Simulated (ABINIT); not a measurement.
CsPbCl3 (Pm-3m), treated twice.

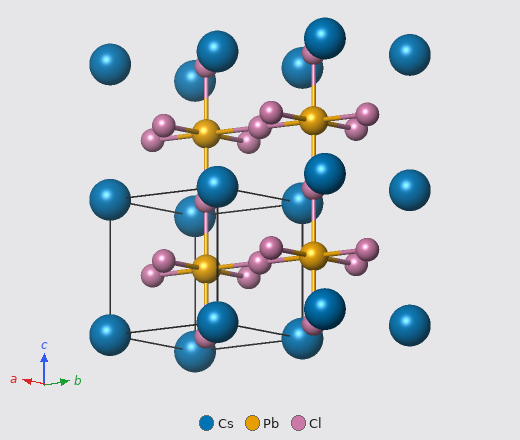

The structure (caesium blue, lead orange, chlorine pink). 1×2×2 cells are drawn. Some periodic images of atoms are drawn too.

```xyz
5
Lattice="5.6050 0.0000 0.0000 0.0000 5.6050 0.0000 0.0000 0.0000 5.6050" Properties=species:S:1:pos:R:3 pbc="T T T"
Cs    0.0000    0.0000    0.0000
Pb    2.8025    2.8025    2.8025
Cl    2.8025    2.8025    0.0000
Cl    0.0000    2.8025    2.8025
Cl    2.8025    0.0000    2.8025
```

The cell and positions come from the Crystallography Open Database and are kept as given unless a step says otherwise. Spin-orbit coupling is left out unless a run names it.

The first (ABINIT, G0W0 on PBE, norm-conserving files, 2×2×2 mesh, 158 bands, screening to 108.8 eV, Godby-Needs plasmon pole) moved the gap on the mesh from 1.93 eV to 3.17 eV.

Q: What gap does the second give (ABINIT, QSGW on PBE, norm-conserving files, 2×2×2 mesh, 158 bands, screening to 108.8 eV, Godby-Needs plasmon pole, carried to self-consistency)?

3.81 eV, that is +0.64 eV from the first. Updating levels and orbitals weakens the screening, and without vertex terms the gap overshoots.

The 2×2×2 mesh is coarse for this cell, which bears on the long-range parts of exchange and screening.

Where an edge is built on 6p states of lead, bismuth or thallium, scalar-relativistic gaps usually stand too wide, by a few tenths to over one eV.

Wall times in the study that this comes from, which may hold more runs than are used here (ABINIT, PBE, CsPbCl3, 5 atoms, cutoff 32 Ha), on shared hosts:

| run | k-mesh | bands | screening cutoff | frequencies | hardware | runs | wall time |
| --- | --- | --- | --- | --- | --- | --- | --- |
| SCF | 4×4×4 | – | – | – | 8 MPI ranks of Arm Neoverse N1 | 1 | 67 s |
| states at fixed density | 2×2×2 | 172 | – | – | 4 MPI ranks × 2 threads of Arm Neoverse N1 | 1 | 2 min |
| screening | 2×2×2 | 158 | 4 Ha | plasmon pole | 8 MPI ranks of Arm Neoverse N1 | 1 | 66 s |
| G0W0 self-energy | 2×2×2 | 158 | 4 Ha | plasmon pole | 8 MPI ranks of Arm Neoverse N1 | 1 | 27 s |
| QSGW self-energy, one cycle | 2×2×2 | 158 | 4 Ha | plasmon pole | 8 MPI ranks of Arm Neoverse N1 | 5 | 6.7 to 6.9 min each |
| screening, one cycle | 2×2×2 | 158 | 4 Ha | plasmon pole | 8 MPI ranks of Arm Neoverse N1 | 8 | 29 to 43 s each |

Each time is that of one step. Some steps read the files of earlier runs, which need not all be listed here.

[Paths, hosts, dates, memory and timing lines, banners, echoed tables and standing remarks are left out of the program output.]

[Logs are printed without paths, hosts, clocks, repeated set-up lines and the standing remarks that a program may print on its own settings, such as how far it seeks lower states.]

[Runs of the session that timed out or met a known fault of the program may be left out.]

[Hosts, paths, dates, database ids (printed as entryN), source tags and the programs' standing remarks are cut or masked in the printed files.]

[G0W0 gaps are taken among the corrected bands and points alone; a level outside them can change the order at an edge.]

[Where the unnamed code stands beside ABINIT at settings called matched, ABINIT's density can come from a denser mesh and the files from another edition; pairs whose starting gaps differed by over 0.03 eV were left out, so agreement reads better than it is.]
